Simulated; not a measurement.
# Unstable phonons of NaCl

NaCl in the cubic space group Pm3̄m, with a = 3.447 Å. The plot shows phonons computed with PBEsol by linear response on a 4 × 4 × 4 mesh of wavevectors, at the computed lattice constants.

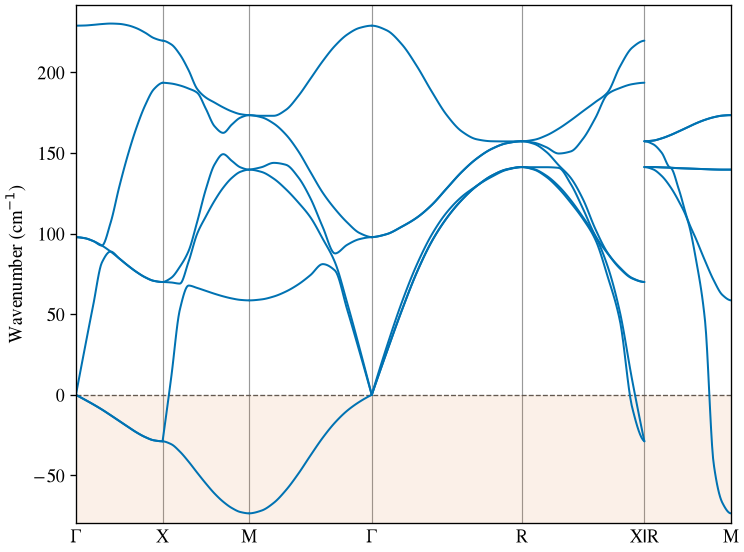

Imaginary frequencies are drawn below zero, as usual. Two branches dip below zero; the softest mode has 73.5i cm⁻¹, at M. A static lattice of this kind isn't a minimum of the energy with PBEsol: displacing the atoms along the softest mode lowers it. In it Cl has 100 % of the kinetic energy. Interpolated over the whole Brillouin zone, roughly 6 % of the modes are imaginary. Whether the structure survives at higher temperature isn't settled by this: that takes anharmonic calculations.

NaCl normally takes another structure (Fm3̄m).

Measured cost: 43 s on 4 threads of Arm Neoverse V2, shared host (DFPT phonons, PBEsol, NaCl, 2 atoms, k-mesh 8×8×8, cutoff 420 eV, q-mesh 4×4×4).
